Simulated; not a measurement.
# Phonon dispersion of RbCl

RbCl in the cubic space group Pm3̄m, a = 3.785 Å. The phonons were computed with LDA from force constants that density-functional perturbation theory gave on 4 × 4 × 4 wavevectors (a plane-wave cutoff of 420 eV and 8 × 8 × 8 k-points), at the computed lattice constants. The density of states beside it is slightly smoothed.

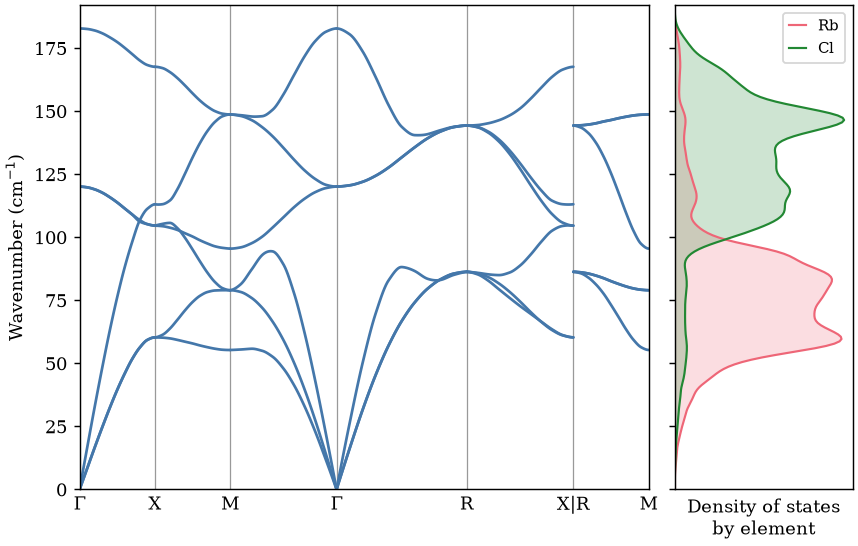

**Which of the acoustic branches coincide along a line from Γ?** Along Γ–X, for example, the two lowest branches coincide: they are the transverse acoustic pair, which reaches 60.3 cm⁻¹ at X.

**What do the slopes of the acoustic branches at Γ tell?** The slopes of the acoustic branches next to Γ give speeds of sound towards X of 1.9 km/s for the two transverse waves and 3.7 km/s for the longitudinal one.

**How many atoms does the primitive cell hold, judging by the number of branches?** Two: there are 6 branches, three for each atom.

**What is the highest frequency on the path, in cm⁻¹ and in meV?** 183 cm⁻¹, which is 22.7 meV.

In the lowest 30 % of the frequency range Rb has 82 % of the density of states, in the highest quarter Cl has 93 %. Close to Γ the long-range electric field of the longitudinal optical vibrations matters: towards X the highest mode starts at 183 cm⁻¹, while without that field no zone-centre mode would lie above 120 cm⁻¹.

This is not the usual form of RbCl, which has the space group Fm3̄m.

Cost of the run (DFPT phonons, LDA, RbCl, 2 atoms, k-mesh 8×8×8, cutoff 420 eV, q-mesh 4×4×4): 2 min of wall time on 2 threads of AMD EPYC 9R45 (Zen 5), shared host.
